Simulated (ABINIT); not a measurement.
# Electron bands of CsPbCl₃

CsPbCl₃ (space group Pm3̄m, No. 221), a = 5.605 Å. The bands below were taken from a PBE calculation by ABINIT (a plane-wave cutoff of 680 eV). Dots are the computed points. Zero is the top of the valence band.

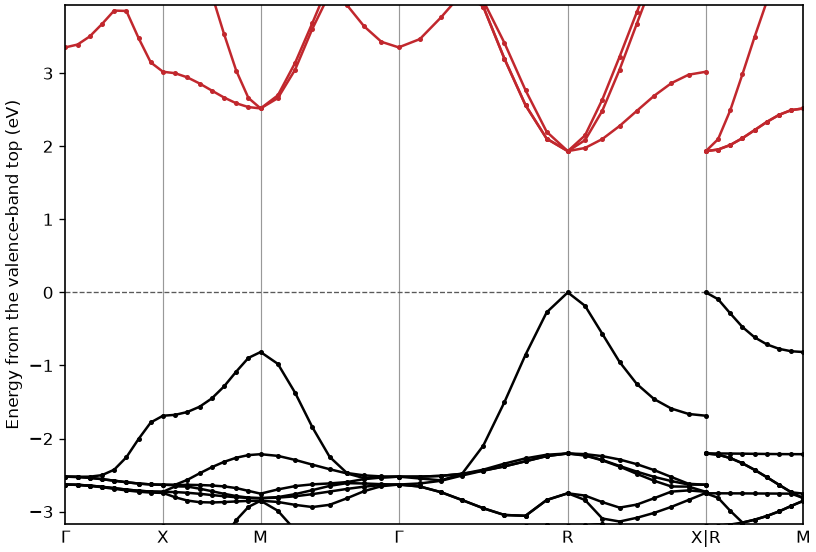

Both band edges lie at R on this path. The smallest gap on the path, 1.93 eV, is a vertical one to within 0.01 eV. PBE as a rule gives too small a gap, so the measured one is probably larger. No spin–orbit coupling is included, which for Pb changes the bands noticeably.

| point | highest filled (eV) | lowest empty (eV) | difference (eV) |
| --- | --- | --- | --- |
| Γ | −2.52 | 3.35 | 5.87 |
| X | −1.69 | 3.02 | 4.71 |
| M | −0.82 | 2.52 | 3.33 |
| R | 0.00 | 1.93 | 1.93 |

Wall times in the study that this comes from, which may hold more runs than are used here (ABINIT, PBE, CsPbCl3, 5 atoms, cutoff 25 Ha), all on 4 MPI ranks of Arm Neoverse V1, shared host:

| run | k-mesh | wall time |
| --- | --- | --- |
| SCF | 4×4×4 | 34 s |
| bands | – | 77 s |

Each time is that of one step. Some steps read the files of earlier runs, which need not all be listed here.
